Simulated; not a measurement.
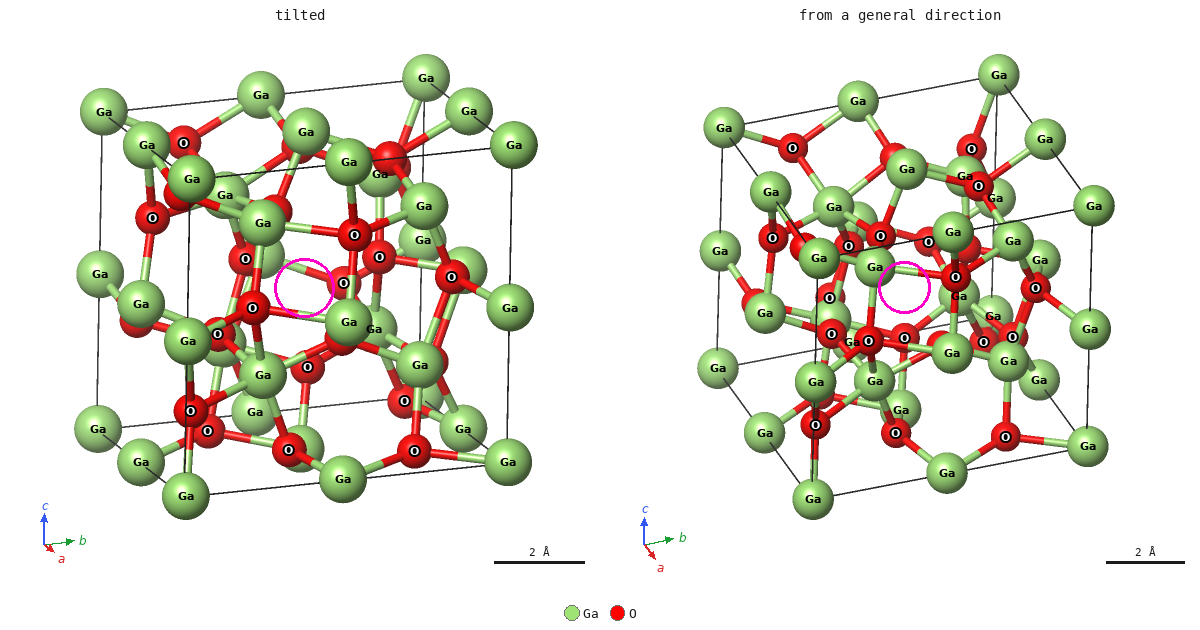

The figure gives a ball-and-stick picture of the atoms, viewed slightly off an axis and from a general direction. The supercell is drawn as a box. The host is Ga$_{2}$O$_{3}$, in a cell of 40 sites, and the cell carries a charge of -3. A ring marks the defect's site.

Question: Which defect is modelled here, and what are its neighbours?

Answer: A gallium vacancy. Around the empty site lie six O at about 2.1 to 2.2 Å.

Theory: DFT PBE, scalar-relativistic, plane waves, PAW. Numerical settings: a kinetic-energy cutoff of 420 eV, k-grid 2×2×2, Gaussian smearing of 0.01 eV, collinear spins.

Question: Is there a net moment in the defective cell?

Answer: No net moment.

The atoms were relaxed in the host's cell with DFT PBE, scalar-relativistic, plane waves, PAW.

Time and hardware: the PBE relaxation behind this (39 atoms in its input) took 2.1 min of wall time on 4 threads of Intel Xeon Platinum 8488C (Sapphire Rapids), with a peak memory of 1.8 GiB. The machine was shared, and the program was a development build.
